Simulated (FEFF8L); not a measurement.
# ZnCu₂SnS₄: extended fine structure at the S K edge at several temperatures

ZnCu₂SnS₄ (space group I4̄, No. 82), with a = 5.434 Å and c = 10.850 Å. The EXAFS of the S atoms was computed with FEFF from the structure: scattering paths within 5.5 Å, amplitude factor 1. Left: the oscillations, weighted by k². Right: the size of their Fourier transform over k from 3 to 11.5 1/Å. The nearest neighbours are one Zn at 2.33 Å, two Cu at 2.33 Å, one Sn at 2.41 Å and nine S at 3.74 to 3.84 Å.

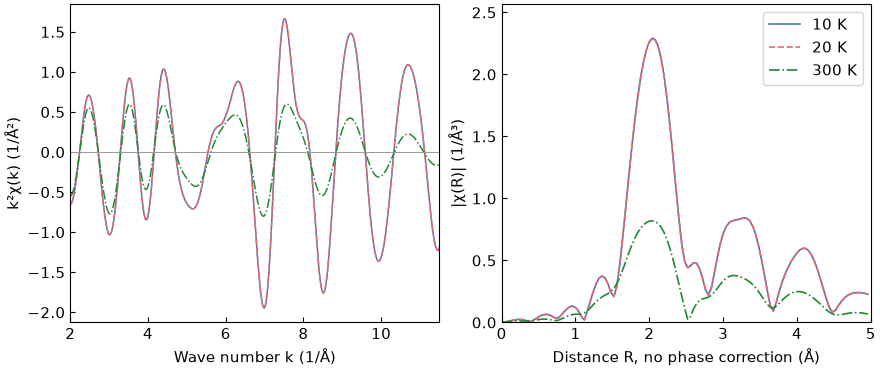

From 10 to 300 K the oscillations between 8 and 12 1/Å shrink to 26 % of their size, and the transform's peak at 2.05 Å, the highest at 10 K, to 36 %. The thermal motion of the atoms smears the distances, which damps the signal more the larger k is. Its size comes from a correlated Debye model with an assumed Debye temperature of 320 K, not from measured or computed vibrations. One Debye temperature serves for all pairs, so stiff bonds are damped too much and soft ones too little. One structure serves for all temperatures, so expansion and phase changes aren't included.

Measured cost of the runs behind these results (FEFF8L, ZnCu2SnS4, core hole full), all on 1 thread of Intel Xeon 6975P-C (Granite Rapids), shared host:

| run | runs | wall time |
| --- | --- | --- |
| EXAFS paths | 1 | 0.62 s |
| EXAFS from stored paths | 2 | 0.04 to 0.05 s each |

Each time is that of one step. Some steps read the files of earlier runs, which need not all be listed here.
